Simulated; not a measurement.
# Run report: FeCo₃, single-point calculation

The run: single-point calculation of FeCo₃ (4 atoms in the cell). Method and program: DFT, PBE, plane waves, PAW, spin-polarised.

The structure derives from a Materials Project entry. Figures and captions count atoms from 1; the log counts them from 0 in places.

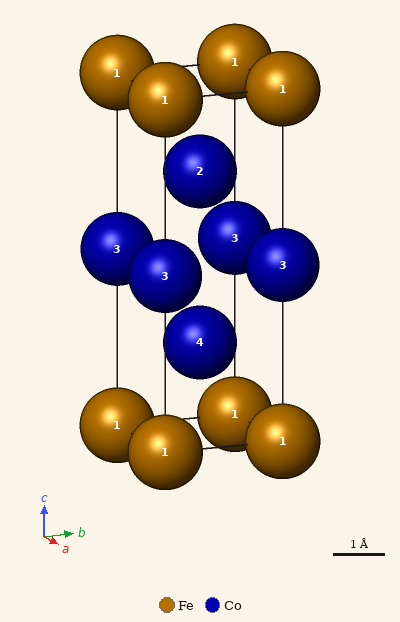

Fig. 1: The structure as given in the input (spheres-only view of the cell of the calculation, seen slightly off an axis; atoms are numbered from 1 in the order of the input).

**Input**
```yaml
crystal:
  lattice:
    - [2.497751402, 0.0, 0.0]
    - [0.0, 2.497751402, 0.0]
    - [0.0, 0.0, 7.1431496401]
  atoms:
    - { symbol: Fe, position: [0.0, 0.0, 0.0], spin: 0.2 }
    - { symbol: Co, position: [0.5, 0.5, 0.7425435932], spin: 0.2 }
    - { symbol: Co, position: [0.0, 0.0, 0.5], spin: 0.2 }
    - { symbol: Co, position: [0.5, 0.5, 0.2574564068], spin: 0.2 }
basis:
  ecutwfc: 420
  ecutrho_ratio: 12
kpoints:
  mp_grid: { grid: [14, 14, 6] }
hamiltonian:
  xc: pbe
scf:
  occupations: { method: gaussian, width: 0.15 }
output:
  forces: true
  eigenvalues: true
  stress: true
magnetization:
  spin_polarized: true
```

Launched with:
```bash
dft run input.yaml --threads 2 --pin off --max-ram 5120MiB --backend cpu --events-out ev --progress --plain --runs-dir out
```

**The program's output**
```
Engine: dft, x86_64-unknown-linux-gnu
Pseudopotentials: kind: paw
Pseudopotential: Fe, paw, valence charge 16, recommended cutoff 420 eV (normal), Fe.paw
Pseudopotential: Co, paw, valence charge 17, recommended cutoff 420 eV (normal), Co.paw
Functional definition: PBE
  parameter kappa = 0.804
  parameter beta = 0.06672455060314922
  exchange = pbe_x(kappa = kappa, mu = beta*pi^2/3)
  correlation = pbe_c(beta = beta)
Crystal: 4 atoms, lattice volume = 44.564 Å³
Basis set: ecut = 420 eV, 871 PW (Γ), exchange–correlation on 60×60×180 points (8 copies of the dense FFT grid, shifted against one another)
Bands: 41, of which v1, the nominal top of the filled ones, is band 34 counted from 1 (33 counted from 0)
Symmetry: 16 space group operations
Space group: P4/mmm (ITA 123), of the structure as read, at distance tolerance 3.5e-5 Å
Magnetic group: BNS 123.339 (UNI 999), of the structure as read, at distance tolerance 3.5e-5 Å
k-points: 144 of 1176
Non-local potential: Fe, projectors of the file, l = 0: 3, l = 1: 2, l = 2: 3, l = 3: 1
Non-local potential: Co, projectors of the file, l = 0: 3, l = 1: 2, l = 2: 3, l = 3: 1
PAW form: soft (Blöchl's): semilocal exchange-correlation on the pseudo side does not see the compensation charge
PAW one-centre angular grid: Fe, 590 points (default); XC on 64 Gauss nodes
PAW one-centre angular grid: Co, 590 points (default); XC on 64 Gauss nodes
Initial density: superposition of atomic densities (chi_scale 0.1, normalization cell)
Starting moments: Σ|m| = 0.8 μB on 4 of 4 sites
Initial wavefunctions: pseudopotential atomic-orbital guess
Functional: x = pbe(κ = 0.804, μ = 0.2195149727645171), c = pbe(β = 0.06672455060314922)
SCF iter   1: F=—  HF=-19857.198057 eV  |F-HF|=—  |Δ(HF+E_count)|=         —  Δρ=1.05e-1 (↑6.23e-2 ↓1.05e-1)  dr2=4.41e0  dr2_m=1.29e0  M=1.377 μB ∫|m|=1.804 μB  β_m=0.30  ethr=3.10e-3  ⟨swp⟩=4.4  Hψ=34248  notcnv=0
Mixer restart at iter 1: flushing history
preconditioner: auto → Kerker (q_TF=auto, 2.920 Å⁻¹)  [metal: Δε(μ)=0.001 eV  Ē_g=4.877 eV  σ=0.150 eV  W_gap=0.00  n_scr=18 (ndim 8)  ℏωp=32.9 eV  f_vac=0.000  D(μ)=7.17/eV (n_scr^D=112)]
spin=Collinear: Kerker preconditioning applied to the charge; magnetization (m = ρ↑ − ρ↓) channel mixes plain (no charge-response kernel on spin).
SCF iter   2: F=—  HF=-19856.465169 eV  |F-HF|=—  |Δ(HF+E_count)|=         —  Δρ=1.40e-1 (↑1.38e-1 ↓1.40e-1)  dr2=3.43e-1  dr2_m=7.82e0  M=2.196 μB ∫|m|=4.562 μB  β_m=0.30  ethr=3.10e-3  ⟨swp⟩=2.1  Hψ=20048  notcnv=0  defer=139
Mixer restart at iter 2: flushing history
SCF iter   3: F=—  HF=-19857.175816 eV  |F-HF|=—  |Δ(HF+E_count)|=   7.11e-1  Δρ=1.29e-1 (↑1.29e-1 ↓1.23e-1)  dr2=4.92e-2  dr2_m=6.43e0  M=2.410 μB ∫|m|=5.348 μB  β_m=0.38  ethr=5.12e-4  ⟨swp⟩=1.8  Hψ=14348  notcnv=0  defer=140
SCF iter   4: F=—  HF=-19858.578317 eV  |F-HF|=—  |Δ(HF+E_count)|=    1.40e0  Δρ=2.67e-2 (↑2.51e-2 ↓2.67e-2)  dr2=2.07e-1  dr2_m=1.79e-1  M=2.467 μB ∫|m|=6.256 μB  β_m=0.52  ethr=7.34e-5  ⟨swp⟩=3.5  Hψ=29222  notcnv=0  defer=147
SCF iter   5: F=—  HF=-19858.523294 eV  |F-HF|=—  |Δ(HF+E_count)|=   5.50e-2  Δρ=1.94e-2 (↑9.26e-3 ↓1.94e-2)  dr2=7.55e-2  dr2_m=7.25e-2  M=2.400 μB ∫|m|=6.662 μB  β_m=0.55  ethr=7.34e-5  ⟨swp⟩=2.0  Hψ=25190  notcnv=0  defer=217
SCF iter   6: F=—  HF=-19858.500143 eV  |F-HF|=—  |Δ(HF+E_count)|=   2.32e-2  Δρ=7.59e-3 (↑4.02e-3 ↓7.59e-3)  dr2=1.93e-2  dr2_m=1.00e-2  M=2.393 μB ∫|m|=6.577 μB  β_m=0.77  ethr=7.34e-5  ⟨swp⟩=1.7  Hψ=13688  notcnv=0  defer=217
SCF iter   7: F=—  HF=-19858.497610 eV  |F-HF|=—  |Δ(HF+E_count)|=   2.53e-3  Δρ=3.09e-3 (↑2.25e-3 ↓3.09e-3)  dr2=6.48e-3  dr2_m=3.53e-4  M=2.376 μB ∫|m|=6.585 μB  β_m=0.62  ethr=2.88e-5  ⟨swp⟩=2.0  Hψ=18251  notcnv=0  defer=217
SCF iter   8: F=—  HF=-19858.496599 eV  |F-HF|=—  |Δ(HF+E_count)|=   1.01e-3  Δρ=1.99e-3 (↑1.99e-3 ↓1.07e-3)  dr2=8.32e-4  dr2_m=6.21e-4  M=2.370 μB ∫|m|=6.596 μB  β_m=0.81  ethr=9.67e-6  ⟨swp⟩=2.0  Hψ=16317  notcnv=0  defer=217
SCF iter   9: F=—  HF=-19858.497069 eV  |F-HF|=—  |Δ(HF+E_count)|=   4.70e-4  Δρ=1.22e-3 (↑1.22e-3 ↓5.91e-4)  dr2=2.58e-4  dr2_m=2.93e-4  M=2.376 μB ∫|m|=6.601 μB  β_m=0.91  ethr=1.24e-6  ⟨swp⟩=2.0  Hψ=16437  notcnv=0  defer=217
SCF iter  10: F=—  HF=-19858.497121 eV  |F-HF|=—  |Δ(HF+E_count)|=   5.23e-5  Δρ=7.21e-4 (↑3.15e-4 ↓7.21e-4)  dr2=2.55e-4  dr2_m=2.30e-5  M=2.376 μB ∫|m|=6.597 μB  β_m=0.66  ethr=3.85e-7  ⟨swp⟩=2.0  Hψ=21596  notcnv=0  defer=216
SCF iter  11: F=—  HF=-19858.497087 eV  |F-HF|=—  |Δ(HF+E_count)|=   3.39e-5  Δρ=2.31e-4 (↑2.31e-4 ↓2.24e-4)  dr2=8.58e-6  dr2_m=2.02e-5  M=2.375 μB ∫|m|=6.597 μB  β_m=0.77  ethr=3.81e-7  ⟨swp⟩=2.0  Hψ=16795  notcnv=0  defer=216
SCF iter  12: F=—  HF=-19858.497086 eV  |F-HF|=—  |Δ(HF+E_count)|=   1.46e-6  Δρ=9.48e-5 (↑6.01e-5 ↓9.48e-5)  dr2=7.54e-6  dr2_m=6.21e-7  M=2.373 μB ∫|m|=6.596 μB  β_m=0.82  ethr=1.28e-8  ⟨swp⟩=2.0  Hψ=18660  notcnv=0  defer=216
SCF iter  13: F=—  HF=-19865.701532 eV  |F-HF|=—  |Δ(HF+E_count)|=         —  Δρ=4.07e-1 (↑4.07e-1 ↓4.04e-1)  dr2=4.29e-2  dr2_m=6.71e1  M=-7.156 μB ∫|m|=7.205 μB  β_m=1.00  ethr=1.13e-8  ⟨swp⟩=2.0  Hψ=16989  notcnv=0  defer=216
Mixer restart at iter 13: flushing history
SCF iter  14: F=—  HF=-19858.893713 eV  |F-HF|=—  |Δ(HF+E_count)|=    6.81e0  Δρ=4.74e-2 (↑2.88e-2 ↓4.74e-2)  dr2=1.62e-1  dr2_m=5.70e-1  M=-7.340 μB ∫|m|=7.661 μB  β_m=0.82  ethr=7.46e-5  ⟨swp⟩=3.5  Hψ=30432  notcnv=0  defer=235
SCF iter  15: F=—  HF=-19858.908672 eV  |F-HF|=—  |Δ(HF+E_count)|=   1.50e-2  Δρ=3.12e-2 (↑3.12e-2 ↓1.42e-2)  dr2=3.91e-1  dr2_m=1.13e-1  M=-7.443 μB ∫|m|=7.898 μB  β_m=0.91  ethr=7.46e-5  ⟨swp⟩=2.1  Hψ=25706  notcnv=0  defer=269
SCF iter  16: F=—  HF=-19858.988631 eV  |F-HF|=—  |Δ(HF+E_count)|=   8.00e-2  Δρ=3.06e-2 (↑1.92e-2 ↓3.06e-2)  dr2=6.70e-1  dr2_m=1.76e-2  M=-7.368 μB ∫|m|=7.887 μB  β_m=0.72  ethr=7.46e-5  ⟨swp⟩=3.1  Hψ=28784  notcnv=0  defer=269
SCF iter  17: F=—  HF=-19858.867978 eV  |F-HF|=—  |Δ(HF+E_count)|=   1.21e-1  Δρ=1.47e-3 (↑1.47e-3 ↓1.31e-3)  dr2=3.03e-3  dr2_m=2.15e-4  M=-7.442 μB ∫|m|=8.000 μB  β_m=0.69  ethr=7.46e-5  ⟨swp⟩=2.0  Hψ=25687  notcnv=0  defer=268
SCF iter  18: F=—  HF=-19858.867747 eV  |F-HF|=—  |Δ(HF+E_count)|=   2.31e-4  Δρ=1.02e-3 (↑9.08e-4 ↓1.02e-3)  dr2=2.02e-3  dr2_m=1.02e-4  M=-7.445 μB ∫|m|=8.007 μB  β_m=0.61  ethr=4.53e-6  ⟨swp⟩=2.0  Hψ=16543  notcnv=0  defer=268
SCF iter  19: F=—  HF=-19858.867548 eV  |F-HF|=—  |Δ(HF+E_count)|=   1.98e-4  Δρ=4.19e-4 (↑4.19e-4 ↓3.85e-4)  dr2=1.61e-4  dr2_m=5.76e-5  M=-7.443 μB ∫|m|=8.007 μB  β_m=0.80  ethr=3.01e-6  ⟨swp⟩=1.9  Hψ=14186  notcnv=0  defer=268
SCF iter  20: F=—  HF=-19858.867617 eV  |F-HF|=—  |Δ(HF+E_count)|=   6.83e-5  Δρ=4.53e-4 (↑4.53e-4 ↓2.78e-4)  dr2=7.35e-5  dr2_m=3.39e-5  M=-7.442 μB ∫|m|=8.005 μB  β_m=0.89  ethr=2.41e-7  ⟨swp⟩=2.1  Hψ=15812  notcnv=0  defer=268
SCF iter  21: F=—  HF=-19858.867628 eV  |F-HF|=—  |Δ(HF+E_count)|=   1.12e-5  Δρ=2.10e-4 (↑2.10e-4 ↓1.06e-4)  dr2=1.05e-5  dr2_m=6.78e-6  M=-7.442 μB ∫|m|=8.006 μB  β_m=0.95  ethr=1.10e-7  ⟨swp⟩=2.0  Hψ=16946  notcnv=0  defer=268
SCF iter  22: F=—  HF=-19858.867632 eV  |F-HF|=—  |Δ(HF+E_count)|=   3.79e-6  Δρ=2.65e-4 (↑6.75e-5 ↓2.65e-4)  dr2=2.93e-5  dr2_m=4.89e-6  M=-7.444 μB ∫|m|=8.007 μB  β_m=0.78  ethr=1.57e-8  ⟨swp⟩=2.0  Hψ=20806  notcnv=0  defer=268
SCF iter  23: F=—  HF=-19858.867625 eV  |F-HF|=—  |Δ(HF+E_count)|=   6.48e-6  Δρ=5.13e-5 (↑2.42e-5 ↓5.13e-5)  dr2=1.13e-6  dr2_m=1.79e-7  M=-7.443 μB ∫|m|=8.007 μB  β_m=0.89  ethr=1.57e-8  ⟨swp⟩=2.0  Hψ=20632  notcnv=0  defer=268
SCF iter  24: F=—  HF=-19858.867625 eV  |F-HF|=—  |Δ(HF+E_count)|=   2.82e-7  Δρ=4.13e-6 (↑3.13e-6 ↓4.13e-6)  dr2=1.32e-8  dr2_m=1.08e-9  M=-7.443 μB ∫|m|=8.007 μB  β_m=0.86  ethr=1.69e-9  ⟨swp⟩=2.0  Hψ=17518  notcnv=0  defer=268
SCF iter  25: F=—  HF=-19858.867625 eV  |F-HF|=—  |Δ(HF+E_count)|=   3.78e-9  Δρ=4.57e-6 (↑4.57e-6 ↓2.29e-6)  dr2=1.20e-8  dr2_m=1.00e-9  M=-7.443 μB ∫|m|=8.007 μB  β_m=0.93  ethr=1.97e-11  ⟨swp⟩=2.0  Hψ=21176  notcnv=0  defer=268
SCF iter  26: F=-19858.867625 eV  HF=-19858.867625 eV  |F-HF|=5.91e-8  |Δ(HF+E_count)|=   2.27e-9  Δρ=6.96e-6 (↑6.96e-6 ↓2.84e-6)  dr2=6.10e-8  dr2_m=2.15e-9  M=-7.443 μB ∫|m|=8.007 μB  ethr=1.80e-11  ⟨swp⟩=5.0  Hψ=37669  notcnv=0
SCF 1 converged in 26 iterations: F = -19858.867625 eV  dr2 = 6.10e-8
  greatest PAW one-centre occupation: 1.002 electrons in one spin orbital (limit 2), on the Fe atom at site 0 (counted from 0), in its partial waves of l = 1
SCF converged after 26 iterations
Magnetization: -7.4430 μB (29.7785 up, 37.2215 down)
Absolute magnetization: 8.0088 μB (∫|ρ↑−ρ↓|, with the PAW one-centre terms)
Spin contamination: 0.1251 ħ² per cell (⟨S²⟩ above its minimum at these occupations)
Per-site moments (μB) at R_I (Å): [(-2.559433037745776, 1.030322453325), (-1.6945897202636484, 1.0205540558326751), (-1.7393034804610454, 1.0205540558326751), (-1.6945897202636482, 1.0205540558326751)]
Free energy (F): -19858.867625 eV
Harris-Foulkes:  -19858.867625 eV  (|F-HF|=5.91e-8)
Internal energy: -19858.819752 eV  (E = F + TS)
E sigma→0 (E₀):  -19858.843688 eV
Entropy (-TS):   -0.047873 eV (-11.968 meV/atom)
Fermi energy:    18.431915 eV
--- Per-component energies (eV) ---
  E_band       = -963.108422
  E_kinetic    = 1709.575338
  E_local      = -10712.966132  (includes V_loc(G=0)·N_el)
  E_nonlocal   = 1582.435263
  E_hartree    = 4494.954843
  E_xc         = -594.316671
  E_vxc        = -766.558623  (∫ρ·V_xc dr)
  E_paw        = -5912.542226  (= ΣΔE_a)
  E_vpaw       = -1765.497302  (= ΣTr[D̂ρ^β])
  E_aug_tail   = -0.000018  (compensation charges beyond the density's cutoff)
  E_ewald      = -10425.960148
  E_smearing   = -0.047873  (= −TS)
  E_closure    = 0.000000  (closes the sum)
  Σ components = -19858.867625   (vs F -19858.867625, Δ=0.00e0)
--- Forces (eV/Å), atoms counted from 1 ---
  atom   1  Fe     0.00000000    -0.00000000     0.00000000
  atom   2  Co     0.00000000     0.00000000     0.00784422
  atom   3  Co    -0.00000000     0.00000000     0.00000000
  atom   4  Co     0.00000000     0.00000000    -0.00784422
  max |Σ_I F_I| component: 1.77e-30 eV/Å
--- Stress (GPa, compression-positive) ---
       -0.015815       0.000000       0.000000
        0.000000      -0.015815       0.000000
        0.000000       0.000000       0.127195
  P = ⅓ Tr σ = 0.0319 GPa (0.319 kbar)
--- Band table (eV; the first three rows and the last of 288) ---
  k-point 0 ↑: bands = ["-75.6409", "-75.5536", "-75.5442", "-66.8895", "-39.0311", "-38.8654", "-38.8654", "-38.8547", "-38.7737", "-38.7722", "-38.7722", "-38.7468", "-38.7468", "-33.0042", "-32.8543", "-32.8543", "9.5344", "12.3867", "12.5231", "14.5016", "15.1776", "16.1651", "16.4560", "17.4402", "17.4402", "17.5214", "17.8301", "18.2146", "18.3739", "18.3739", "18.8355", "18.8355", "18.8514", "19.0762", "19.2535", "19.5236", "20.2318", "20.2318", "20.6520", "20.7783", "28.7840"]
  k-point 1 ↑: bands = ["-75.6409", "-75.5536", "-75.5441", "-66.8895", "-39.0310", "-38.8654", "-38.8654", "-38.8549", "-38.7734", "-38.7723", "-38.7723", "-38.7467", "-38.7467", "-33.0042", "-32.8543", "-32.8543", "9.6221", "11.6670", "13.2328", "14.4952", "15.2042", "16.0073", "16.6271", "17.4596", "17.4596", "17.4813", "17.8750", "18.2587", "18.2587", "18.3029", "18.8552", "18.9741", "18.9741", "19.0371", "19.2408", "19.5333", "20.1852", "20.1852", "20.4503", "20.6511", "29.2788"]
  k-point 2 ↑: bands = ["-75.6409", "-75.5536", "-75.5440", "-66.8895", "-39.0308", "-38.8654", "-38.8654", "-38.8554", "-38.7731", "-38.7724", "-38.7724", "-38.7467", "-38.7467", "-33.0042", "-32.8543", "-32.8543", "9.8769", "10.9679", "13.8599", "14.4558", "15.2727", "15.8023", "16.8738", "17.3707", "17.5067", "17.5067", "18.0915", "18.0915", "18.1031", "18.4873", "18.8633", "18.9223", "19.1992", "19.1992", "19.2170", "19.5509", "19.7198", "20.0723", "20.0723", "20.6493", "30.5457"]
  k-point 143 ↓: bands = ["-77.7203", "-77.5906", "-77.5905", "-69.8274", "-41.0862", "-41.0862", "-41.0113", "-40.9524", "-40.9524", "-40.9158", "-40.9158", "-40.8222", "-40.8214", "-35.9782", "-35.9782", "-35.9257", "13.4924", "13.5591", "13.5812", "13.6791", "14.1003", "14.1003", "14.2361", "14.2361", "16.6378", "16.6378", "16.7257", "16.7257", "17.1333", "17.2268", "17.2334", "17.3726", "17.8582", "17.9652", "17.9657", "18.5114", "22.7475", "22.7475", "23.0153", "23.0153", "27.9798"]
```

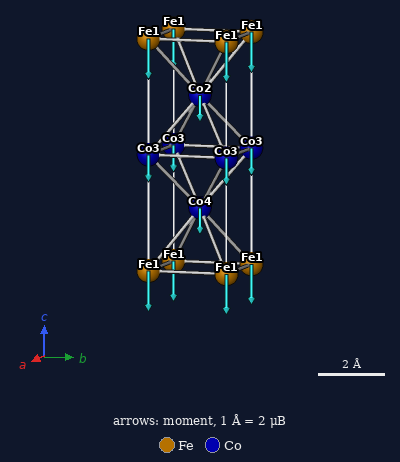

Fig. 2: Magnetic moments of the sites as teal arrows (ball-and-stick view of the cell of the calculation, seen slightly off an axis; atoms are numbered from 1 in the order of the input); small moments hardly show. The run is collinear, so the axis drawn is arbitrary. Site moments: Fe1 (−2.56 μB); Co3 (−1.74 μB); Co2, Co4 (−1.69 μB). They are counted near the atoms and needn't add up to the moment of the cell.

**Summary**

| quantity | value |
| --- | --- |
| outcome | converged |
| space group (tolerance 0.01 Å) | P4/mmm (123) |
| electrons treated | 67 |
| free energy | −19858.8676 eV |
| Fermi energy | 18.432 eV |
| gap on the k-point mesh | none (metallic) |
| net moment of the cell | −7.44 μB |
| integrated absolute moment | 8.01 μB |
| pressure | 0.03 GPa |
| largest force (length of the vector) | 0.008 eV/Å |
| hardware | 2 threads of AMD EPYC 7571, 32 GiB of memory available, shared host |
| wall time | 1.9 min (CPU time 3.6 min) |
| peak memory | 0.94 GiB |

Settings chosen away from the usual ones: basis.ecutrho_ratio set to 12. Warnings of the run: the state was not tested for a lower one.
